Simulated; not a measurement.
**Atomic calculation for H**

- system: the neutral hydrogen atom in the configuration 1s1.
- method: Dirac Kohn-Sham, LDA (Slater exchange, Perdew-Wang correlation), spin-unpolarised, spherical densities, finite nucleus (the in-house radial solver)

### Input
```
Z 1
configuration 1s1
relativity Dirac
functional lda,pw
spin unpolarised
j_filling energy
nucleus finite rms 0.8783 fm
c 137.035999084
```

Energies in input and log are in hartree, lengths in bohr (the nuclear radius in fm).

Hardware: 1 CPU thread, shared host.

### Log
```
1s1/2   1   1.0000          -0.23345865
Etot -0.44567208322563606
Ekin 0.42487954742013967
Encl -0.9208429220438967
Eh 0.2827728091505627
Exc -0.2324815177524417
err 7.466080773801793e-11
it 13
```

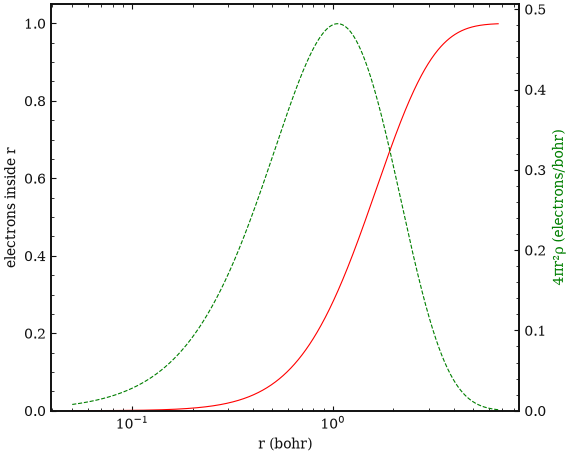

*The number of electrons inside radius r (solid) and the radial density 4πr²ρ (dashed).*

The count levels off at 1 electrons. Half of them lie within 1.47 bohr, 90 % within 3.02 bohr and 99 % within 4.89 bohr. The radial density has a single maximum, so no shell boundary shows.

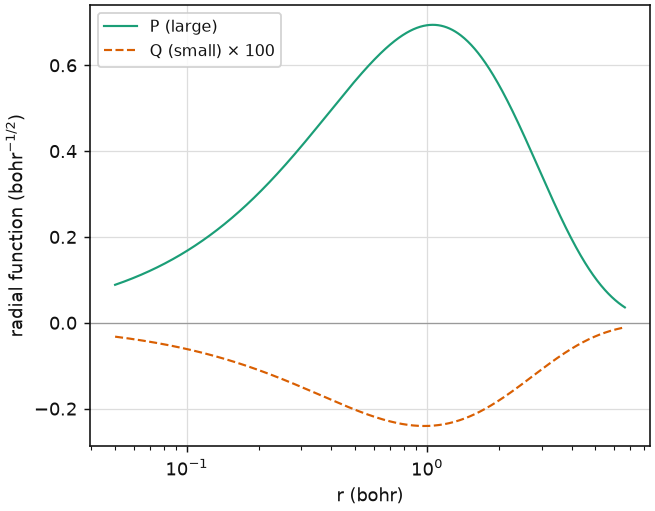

*The large and small radial components of one occupied spinor.*

It is 1s1/2. The spinor has κ = −1: the large component has l = 0 and 0 radial nodes, the small one has l = 1. The small component carries 0.0011 % of the norm; ⟨r⟩ = 1.67 bohr and the eigenvalue is −6.35 eV. The nodes of P give n − l − 1 and its extent picks the shell; Q has as many nodes as P for κ < 0 and one more for κ > 0.

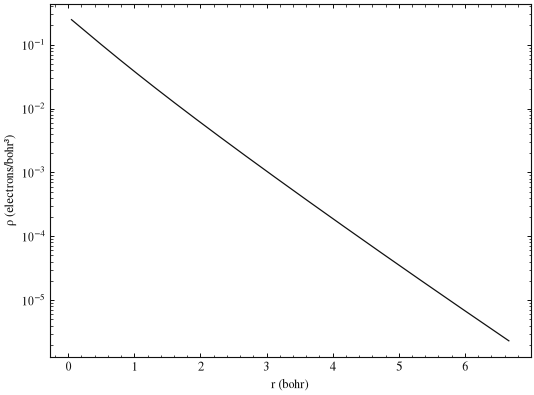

*The electron density ρ(r) on a logarithmic scale.*

The density falls from 0.25 electrons/bohr³ at the inner end (r = 0.050 bohr) to 0.001 at r = 3.03 bohr, a common measure of the size of an atom or ion. The highest occupied orbital, 1s (⟨r⟩ = 1.67 bohr, −6.35 eV), is also the most diffuse and sets the fall-off far out: over the last part drawn ln ρ falls by 1.6 per bohr, against 2√(−2ε) = 1.4 for the pure exponential.

### Summary

```
                       quantity              value
                        outcome          converged
                   total energy  −0.445672 hartree
                 kinetic energy   0.424880 hartree
        electron–nucleus energy  −0.920843 hartree
                 Hartree energy   0.282773 hartree
    exchange–correlation energy  −0.232482 hartree
radius at density 0.001 e/bohr³          3.03 bohr
                 SCF iterations                 13
```

Cost: the run behind this needed 0.02 s (wall time) on one thread (processor not recorded).
